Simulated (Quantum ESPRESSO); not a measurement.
**Near-edge structure at the N K edge of YN (Fm-3m)**

What does one-electron theory with a core hole give for the N K edge of YN (Fm-3m)?

Program: Quantum ESPRESSO 7.5. Level of theory: X-ray absorption near-edge structure, plane-wave PAW PBE, one-electron final states by a Lanczos continued fraction. Results are calculated unless marked as measured.

### 1. The structure

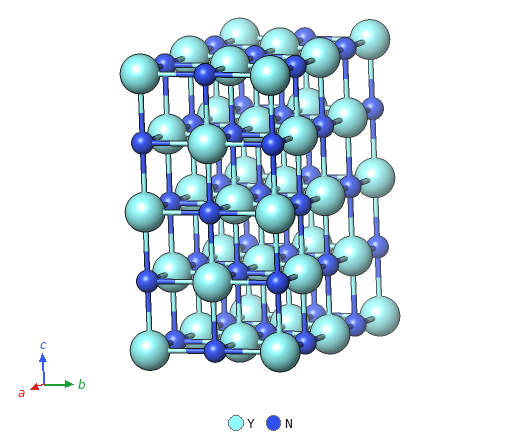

The starting structure, seen slightly off an axis (yttrium teal, nitrogen blue). 2×1×2 cells are drawn. This picture shows the conventional cell, with its axes. Some periodic images of atoms are drawn too.

### 2. Ground state of the crystal

A plain self-consistent run shows whether there is a gap, which decides the set-up of the core-hole run.

Input file scf.in:

```
&control
   calculation='scf', prefix='x', pseudo_dir='../pp', outdir='tmp', tprnfor=.true.
/
&system
   ibrav=0, nat=2, ntyp=2, nbnd=12
   ecutwfc=46, ecutrho=360
   occupations='smearing', smearing='mv', degauss=0.015
/
&electrons
   conv_thr=2.0e-08, electron_maxstep=120
   mixing_beta=0.5
/
ATOMIC_SPECIES
Y 1.0 Y.pbe-spn-kjpaw.UPF
N3 1.0 N.pbe-n-kjpaw.UPF
CELL_PARAMETERS angstrom
  0.00000000 2.43850000 2.43850000
  2.43850000 0.00000000 2.43850000
  2.43850000 2.43850000 0.00000000
ATOMIC_POSITIONS crystal
Y    0.00000000 0.00000000 0.00000000
N3   0.50000000 0.50000000 0.50000000
K_POINTS automatic
9 9 9 0 0 0
```

Input file Y.pbe-spn-kjpaw.ld1.in:

```
&input
   title='Y', zed=39., rel=1, iswitch=3, dft='PBE',
   config='[Kr] 5s2 5p0 4d1'
/
&inputp
   file_pseudopw='Y.pbe-spn-kjpaw.UPF', author='',
   lpaw=.true.,
   pseudotype=3,
   lloc=-1,
   rcloc=1.6,
   which_augfun='PSQ',
   rmatch_augfun_nc=.true.,
   nlcc=.true.,
   new_core_ps=.true.,
   rcore=1.2,
   tm=.true.,
   lgipaw_reconstruction=.true., use_paw_as_gipaw=.true.
/
6
4S  1  0  2.00  0.00  1.20  1.40  0.0
5S  2  0  2.00  0.00  1.20  1.40  0.0
4P  2  1  6.00  0.00  1.30  1.60  0.0
5P  3  1  0.00  0.00  1.30  1.60  0.0
4D  3  2  1.00  0.00  1.20  1.80  0.0
4D  3  2  0.00  0.50  1.20  1.80  0.0
```

Input file N.pbe-n-kjpaw.ld1.in:

```
&input
   title='N', zed=7., rel=1, iswitch=3, dft='PBE',
   config='[He] 2s2 2p3'
/
&inputp
   file_pseudopw='N.pbe-n-kjpaw.UPF', author='',
   lpaw=.true.,
   pseudotype=3,
   lloc=-1,
   rcloc=1.2,
   which_augfun='PSQ',
   rmatch_augfun_nc=.true.,
   nlcc=.true.,
   new_core_ps=.true.,
   rcore=0.7,
   tm=.true.,
   lgipaw_reconstruction=.true., use_paw_as_gipaw=.true.
/
4
2S  1  0  2.00  0.00  1.00  1.30  0.0
2S  1  0  0.00  2.00  1.00  1.30  0.0
2P  2  1  3.00  0.00  0.90  1.35  0.0
2P  2  1  0.00  0.05  0.90  1.35  0.0
```

Started as:

```sh
$ OMP_NUM_THREADS=1 mpirun --oversubscribe --bind-to none -np 4 pw.x -nk 4 -in scf.in > scf.out
```

The program printed:

```text
     [... banner and references ...]
using ibrav=0 with symmetry is DISCOURAGED, use correct ibrav instead

     G-vector sticks info
     --------------------

     Using Slab Decomposition

     bravais-lattice index     =            0
     lattice parameter (alat)  =       6.5168  a.u.
     unit-cell volume          =     195.7018 (a.u.)^3
     number of atoms/cell      =            2
     number of atomic types    =            2
     number of electrons       =        16.00
     number of Kohn-Sham states=           12
     kinetic-energy cutoff     =      46.0000  Ry
     charge density cutoff     =     360.0000  Ry
     scf convergence threshold =      2.0E-08
     mixing beta               =       0.5000
     number of iterations used =            8  plain     mixing
     Exchange-correlation= SLA  PW   PBX  PBC
                           (   1   4   3   4   0   0   0)

     celldm(1)=   6.516833  celldm(2)=   0.000000  celldm(3)=   0.000000
     celldm(4)=   0.000000  celldm(5)=   0.000000  celldm(6)=   0.000000

     crystal axes: (cart. coord. in units of alat)
               a(1) = (   0.000000   0.707107   0.707107 )
               a(2) = (   0.707107   0.000000   0.707107 )
               a(3) = (   0.707107   0.707107   0.000000 )

     reciprocal axes: (cart. coord. in units 2 pi/alat)
               b(1) = ( -0.707107  0.707107  0.707107 )
               b(2) = (  0.707107 -0.707107  0.707107 )
               b(3) = (  0.707107  0.707107 -0.707107 )

     ../pp/Y.pbe-spn-kjpaw.UPF
     Pseudo is Projector augmented-wave + core cor, Zval = 11.0
     Shape of augmentation charge: PSQ
     Using radial grid of 1223 points,  6 beta functions with:
                l(1) =   0
                l(2) =   0
                l(3) =   1
                l(4) =   1
                l(5) =   2
                l(6) =   2
     Q(r) pseudized with 0 coefficients

     ../pp/N.pbe-n-kjpaw.UPF
     Pseudo is Projector augmented-wave + core cor, Zval =  5.0
     Shape of augmentation charge: PSQ
     Using radial grid of 1085 points,  4 beta functions with:
                l(1) =   0
                l(2) =   0
                l(3) =   1
                l(4) =   1
     Q(r) pseudized with 0 coefficients

     atomic species   valence    mass     pseudopotential
     Y                11.00     1.00000     Y ( 1.00)
     N3                5.00     1.00000     N ( 1.00)

     48 Sym. Ops., with inversion, found

   Cartesian axes

     site n.     atom                  positions (alat units)
         1        Y      tau(   1) = (   0.0000000   0.0000000   0.0000000  )
         2        N3     tau(   2) = (   0.7071068   0.7071068   0.7071068  )

     number of k points=    35  Marzari-Vanderbilt smearing, width (Ry)=  0.0150
                       cart. coord. in units 2pi/alat
        k(    1) = (   0.0000000   0.0000000   0.0000000), wk =   0.0027435
        k(    2) = (   0.0785674   0.0785674  -0.0785674), wk =   0.0219479
        k(    3) = (   0.1571348   0.1571348  -0.1571348), wk =   0.0219479
        k(    4) = (   0.2357023   0.2357023  -0.2357023), wk =   0.0219479
        k(    5) = (   0.3142697   0.3142697  -0.3142697), wk =   0.0219479
[...]
k(   33) = (  -0.0785674  -0.5499719   0.7071068), wk =   0.0658436
        k(   34) = (  -0.0000000  -0.4714045   0.6285394), wk =   0.0658436
        k(   35) = (  -0.0785674  -0.3928371   0.7071068), wk =   0.0658436

     Dense  grid:    22419 G-vectors     FFT dimensions: (  40,  40,  40)

     Smooth grid:     8291 G-vectors     FFT dimensions: (  30,  30,  30)

     Initial potential from superposition of free atoms

     starting charge      15.9959, renormalised to      16.0000
     Starting wfcs are   17 randomized atomic wfcs
     Checking if some PAW data can be deallocated...

     per-process dynamical memory:    26.5 Mb

     Self-consistent Calculation

[...]
iteration #  6     ecut=    46.00 Ry     beta= 0.50
     Davidson diagonalization with overlap
     ethr =  6.73E-07,  avg # of iterations =  4.0

     WARNING: integrated charge=    15.99994963, expected=    16.00000000

     total energy              =    -311.07408654 Ry
     estimated scf accuracy    <       0.00013830 Ry

     iteration #  7     ecut=    46.00 Ry     beta= 0.50
     Davidson diagonalization with overlap
     ethr =  6.73E-07,  avg # of iterations =  2.0

     WARNING: integrated charge=    15.99999580, expected=    16.00000000

     total energy              =    -311.07409755 Ry
     estimated scf accuracy    <       0.00000804 Ry

     iteration #  8     ecut=    46.00 Ry     beta= 0.50
     Davidson diagonalization with overlap
     ethr =  5.02E-08,  avg # of iterations =  3.0

     WARNING: integrated charge=    16.00001000, expected=    16.00000000

     total energy              =    -311.07409856 Ry
     estimated scf accuracy    <       0.00000056 Ry

     iteration #  9     ecut=    46.00 Ry     beta= 0.50
     Davidson diagonalization with overlap
     ethr =  3.48E-09,  avg # of iterations =  2.5

     End of self-consistent calculation

          k = 0.0000 0.0000 0.0000 (   965 PWs)   bands (ev):

   -28.4908  -8.1385  -8.1385  -8.1385  -0.6254  12.2915  12.2915  12.2915
    15.4430  15.4430  15.4430  16.5232

          k = 0.0786 0.0786-0.0786 (  1007 PWs)   bands (ev):

   -28.4765  -8.2941  -8.1487  -8.1487  -0.4108  11.5435  11.8770  11.8770
    15.5382  15.7461  15.7461  17.2177

          k = 0.1571 0.1571-0.1571 (  1019 PWs)   bands (ev):

   -28.4401  -8.6593  -8.1742  -8.1742   0.1159  10.1843  11.0923  11.0923
    15.8430  16.5397  16.5397  18.5830

          k = 0.2357 0.2357-0.2357 (  1026 PWs)   bands (ev):

   -28.3982  -9.0358  -8.2028  -8.2028   0.7040   8.9875  10.4253  10.4253
    16.5852  17.6282  17.6282  19.5645

          k = 0.3143 0.3143-0.3143 (  1038 PWs)   bands (ev):

   -28.3707  -9.2642  -8.2213  -8.2213   1.0945   8.2895  10.0617  10.0617
    17.6879  18.5562  18.5562  19.3258

          k = 0.1571 0.0000-0.0000 (  1006 PWs)   bands (ev):

[...]
k =-0.2357-0.3928 0.3928 (  1031 PWs)   bands (ev):

[...]
k =-0.1571-0.3143 0.3143 (  1030 PWs)   bands (ev):

[...]
k =-0.0786-0.2357 0.2357 (  1027 PWs)   bands (ev):

[...]
k =-0.0000-0.1571 0.1571 (  1007 PWs)   bands (ev):

[...]
k =-0.1571-0.4714 0.4714 (  1032 PWs)   bands (ev):

[...]
k = 0.3143 0.1571-0.0000 (  1030 PWs)   bands (ev):

[...]
k = 0.3928 0.2357-0.0786 (  1028 PWs)   bands (ev):

[...]
k = 0.4714 0.1571-0.0000 (  1032 PWs)   bands (ev):

[...]
k = 0.0000-0.3143 0.4714 (  1034 PWs)   bands (ev):

[...]
k =-0.0786-0.5500 0.7071 (  1037 PWs)   bands (ev):

   -28.3319  -8.9489  -8.5272  -8.4876   0.0275  10.5441  11.1125  11.2012
    13.7890  19.0043  19.4999  20.3733

          k =-0.0000-0.4714 0.6285 (  1036 PWs)   bands (ev):

   -28.3285  -8.8646  -8.6970  -8.4638   0.2041  10.3006  10.7131  10.9509
    14.8147  18.0175  19.7943  20.0439

          k =-0.0786-0.3928 0.7071 (  1033 PWs)   bands (ev):

   -28.3300  -8.8402  -8.6876  -8.5030   0.3167  10.0212  10.6804  10.7831
    15.7995  16.9621  19.7043  20.1123

     the Fermi energy is    12.2118 ev

!    total energy              =    -311.07409872 Ry
     total all-electron energy =     -6880.496172 Ry
     estimated scf accuracy    <       0.00000001 Ry
     smearing contrib. (-TS)   =       0.00031158 Ry
     internal energy E=F+TS    =    -311.07441031 Ry

     The total energy is F=E-TS. E is the sum of the following terms:
     one-electron contribution =      -5.26844203 Ry
     hartree contribution      =      12.56698223 Ry
     xc contribution           =     -23.78085004 Ry
     ewald contribution        =     -85.63843747 Ry
     one-center paw contrib.   =    -208.95366300 Ry

     convergence has been achieved in   9 iterations

     Forces acting on atoms (cartesian axes, Ry/au):

     atom    1 type  1   force =     0.00000000   -0.00000000   -0.00000000
     atom    2 type  2   force =    -0.00000000    0.00000000    0.00000000

     Total force =     0.000000     Total SCF correction =     0.000000

     XML data file, charge density, pseudopotentials, collected wavefunctions

=------------------------------------------------------------------------------=
   JOB DONE.
=------------------------------------------------------------------------------=
```

Elapsed: 3.3 s, on 4 MPI ranks of Intel Xeon 6975P-C (Granite Rapids), shared host; peak memory 0.08 GiB; 12 s of CPU time.

Absorbing atoms carry a label of their own (element plus a letter or digit), as the spectrum program needs them as separate species.

The mesh shows no gap, so the system is treated as a metal and the core electron is put at the Fermi level (neutral cell).

### 3. Spectrum without a core hole, N atom 2

This cheap baseline ignores the attraction of the hole: it shows the absorber's empty states as they are in the ground state.

The absorber has 6 Y at 2.44 Å (octahedral, site symmetry m-3m).

Input file xspectra.in:

```
&input_xspectra
   calculation='xanes_dipole', edge='K'
   prefix='x', outdir='tmp', xiabs=2, xe0=12.2118
   xonly_plot=.false., x_save_file='xanes.sav'
   xniter=3000, xcheck_conv=20, xerror=0.005
   xcoordcrys=.false., xepsilon(1)=1, xepsilon(2)=0, xepsilon(3)=0
/
&plot
   xnepoint=413, xemin=-10, xemax=45, terminator=.true., cut_occ_states=.true.
   xgamma=0.4
/
&pseudos
   filecore='../N.wfc'
/
&cut_occ
   cut_desmooth=0.1, cut_stepl=0.05, cut_stepu=0.05, cut_ierror=1e-5
/
10 10 10 0 0 0
```

Started as:

```sh
$ OMP_NUM_THREADS=1 mpirun --oversubscribe --bind-to none -np 4 xspectra.x -nk 4 -in xspectra.in > xspectra.out
```

The program printed:

```text
     [... banner and references ...]
Reading input_file

     calculation: xanes_dipole

     xepsilon  [cartesian coordinates]:   1.000000   0.000000   0.000000

     xonly_plot: FALSE
        => complete calculation: Lanczos + spectrum plot

     filecore (core-wavefunction file): ../N.wfc

     main plot parameters:
        cut_occ_states: TRUE
        gamma_mode:  constant
        -> using xgamma [eV]:  0.40
        xemin [eV]: -10.00
        xemax [eV]:  45.00
        xnepoint:  413
        xe0 [eV]:  12.211800 (energy zero read in input file)

[...]
Results of STEP 1 successfully written in x_save_file
     x_save_file name:
     ->  xanes.sav
     x_save_file version:  2

     ... End STEP 1 ...

     ... Begin STEP 2 ...

     The spectrum is calculated using the following parameters:
        xe0 [eV]:   12.2118
        the occupied states are elimintate from the spectrum
        xemin [eV]: -10.00
        xemax [eV]:  45.00
        xnepoint:  413
        constant broadening parameter [eV]:    0.400
        Core level energy [eV]:  -409.9
         (from electron binding energy of neutral atoms in X-ray data booklet)

     Cross-section successfully written in xanes.dat

     ... End STEP 2 ...

                                END JOB XSpectra
```

It took 16 s on 4 MPI ranks; peak memory 0.11 GiB; 62 s of CPU time.

The N K spectrum, N atom 2, no core hole (energy from the energy zero of the input (xe0, at the border of filled and empty states); intensity scaled to a mean of 1 over the first 20 eV; the points at xe0, where the cut of filled states can leave a spike, are interpolated):

```
E (eV)  intensity
  -2.0       0.03
  -0.5       0.07
   1.0       0.23
   2.5       0.57
   4.0       0.93
   5.5       1.47
   7.0       1.57
   8.5       1.28
  10.0       2.23
  11.5       1.11
  13.0       1.61
  14.5       0.83
  16.0       0.71
  17.5       0.31
  19.0       0.24
  20.5       0.53
  22.0       0.48
  23.5       0.94
  25.0       1.56
  26.5       1.38
  28.0       0.68
  29.5       0.53
  31.0       0.60
```

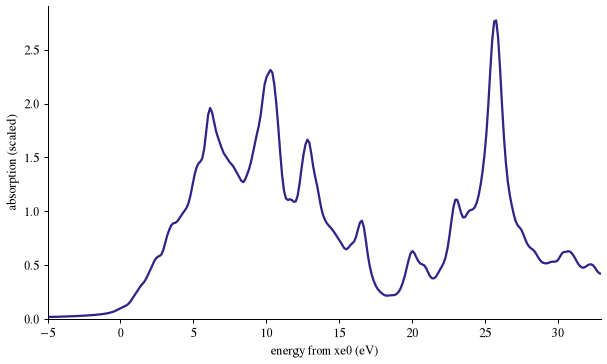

The N K edge, N atom 2, no core hole: main maxima at 6.2, 10.3 and 12.8 eV.

Main maxima below 24 eV (height): 6.2 eV (1.96), 10.3 eV (2.31), 12.8 eV (1.67), 16.6 eV (0.91), 20.0 eV (0.63) and 23.0 eV (1.11). A K edge sees empty p states on the absorber.

### 4. Another broadening

The final state's lifetime shortens with energy, so measured features broaden above the edge; the saved Lanczos coefficients are redrawn with a width that grows.

Input file xspectra_plot.in:

```
&input_xspectra
   calculation='xanes_dipole', edge='K'
   prefix='x', outdir='tmp', xiabs=2, xe0=12.2118
   xonly_plot=.true., x_save_file='xanes.sav'
   xniter=3000, xcheck_conv=20, xerror=0.005
   xcoordcrys=.false., xepsilon(1)=1, xepsilon(2)=0, xepsilon(3)=0
/
&plot
   xnepoint=413, xemin=-10, xemax=45, terminator=.true., cut_occ_states=.true.
   gamma_mode='variable', gamma_energy(1)=4, gamma_energy(2)=25, gamma_value(1)=0.3, gamma_value(2)=2.5
/
&pseudos
   filecore='../N.wfc'
/
&cut_occ
   cut_desmooth=0.1, cut_stepl=0.05, cut_stepu=0.05, cut_ierror=1e-5
/
10 10 10 0 0 0
```

Started as:

```sh
$ OMP_NUM_THREADS=1 xspectra.x -in xspectra_plot.in > xspectra_plot.out
```

The program printed:

```text
     [... banner and references ...]
Reading input_file
     -------------------------------------------------------------------------

     calculation: xanes_dipole

     xonly_plot: TRUE
        => only the spectrum plot

     main plot parameters:
        cut_occ_states: TRUE
        gamma_mode:  variable
        -> first, constant up to point ( 4.00, 0.30) [eV]
        -> then, linear up to point (25.00, 2.50) [eV]
        -> finally, constant up to xemax
        xemin [eV]: -10.00
        xemax [eV]:  45.00
        xnepoint:  413
[...]
xemin [eV]: -10.00
        xemax [eV]:  45.00
        xnepoint:  413
        energy-dependent broadening parameter:
         -> first, constant up to point ( 4.00, 0.30) [eV]
         -> then, linear up to point (25.00, 2.50) [eV]
         -> finally, constant up to xemax
        Core level energy [eV]:  -409.9
         (from electron binding energy of neutral atoms in X-ray data booklet)

     Cross-section successfully written in xanes.dat

     -------------------------------------------------------------------------
                                END JOB XSpectra
     -------------------------------------------------------------------------
[key lines of the parts left out:]
Fermi level [eV]:  12.5250
```

Elapsed: 6.5 s, on 1 MPI rank; peak memory 0.1 GiB.

With a Lorentzian half width 0.3 eV up to 4 eV, rising linearly to 2.5 eV at 25 eV, the maxima are 6.2 eV (1.80) and 10.0 eV (1.78).

### 5. Reference energy of the supercell

The photon energy needs a difference of total energies, so the cell and mesh of the coming hole run are first run without a hole.

Input file scf.in:

```
&control
   calculation='scf', prefix='x', pseudo_dir='../pp', outdir='tmp', tprnfor=.true.
/
&system
   ibrav=0, nat=12, ntyp=2, nbnd=59
   ecutwfc=46, ecutrho=360
   occupations='smearing', smearing='mv', degauss=0.015
/
&electrons
   conv_thr=1.2e-07, electron_maxstep=120
   mixing_beta=0.5
/
ATOMIC_SPECIES
Y 1.0 Y.pbe-spn-kjpaw.UPF
N 1.0 N.pbe-n-kjpaw.UPF
CELL_PARAMETERS angstrom
  2.43850000 4.87700000 2.43850000
  2.43850000 -4.87700000 2.43850000
  2.43850000 -2.43850000 -4.87700000
ATOMIC_POSITIONS crystal
Y    0.00000000 0.00000000 0.00000000
Y    0.66666667 0.00000000 0.33333333
Y    0.50000000 0.50000000 0.00000000
Y    0.33333333 0.00000000 0.66666667
Y    0.16666667 0.50000000 0.33333333
Y    0.83333333 0.50000000 0.66666667
N    0.75000000 0.25000000 0.00000000
N    0.41666667 0.25000000 0.33333333
N    0.25000000 0.75000000 0.00000000
N    0.08333333 0.25000000 0.66666667
N    0.91666667 0.75000000 0.33333333
N    0.58333333 0.75000000 0.66666667
K_POINTS automatic
5 5 5 0 0 0
```

Started as:

```sh
$ OMP_NUM_THREADS=1 mpirun --oversubscribe --bind-to none -np 4 pw.x -nk 4 -in scf.in > scf.out
```

The program printed:

```text
     [... banner and references ...]
[banner, memory and clock lines left out]
Found identity + ( -0.3333  0.0000  0.3333) symmetry
     This is a supercell, fractional translations are disabled
     using ibrav=0 with symmetry is DISCOURAGED, use correct ibrav instead

     G-vector sticks info

     bravais-lattice index     =            0
     lattice parameter (alat)  =      11.2875  a.u.
     unit-cell volume          =    1174.2110 (a.u.)^3
[...]
atom    3 type  1   force =     0.00000000    0.00000000    0.00000000
[...]
atom   11 type  2   force =     0.00000027    0.00000039   -0.00000126
     atom   12 type  2   force =    -0.00000126    0.00000039    0.00000027

     Total force =     0.000014     Total SCF correction =     0.000018
     SCF correction compared to forces is large: reduce conv_thr to get better values

     XML data file, charge density, pseudopotentials, collected wavefunctions
[key lines of the parts left out:]
!    total energy              =   -1866.43925252 Ry
the Fermi energy is    12.3898 ev
convergence has been achieved in  15 iterations
```

Run time: 74 s. Hardware: 4 MPI ranks; peak memory 0.3 GiB; 4.9 min of CPU time.

Reference energy: -561683.444 eV with the cores included.

(Continued in part 2 of 3.)

[Banner, clock and machine lines of the logs are left out without a mark of their own.]

[Logs are printed without paths, hosts, clocks, repeated set-up lines and the standing remarks that a program may print on its own settings, such as how far it seeks lower states.]

[Hosts, paths, dates, database ids (printed as entryN), source tags and the programs' standing remarks are cut or masked in the printed files.]

[Lists of maxima count a maximum above −3 eV only where it reaches 4 % of the highest in the window and stands out from its surroundings by 2 % of it (1.5 % where it reaches 55 %); shoulders and weaker maxima are passed over, and of the rest the first, up to two pre-edge ones and the few strongest are named.]
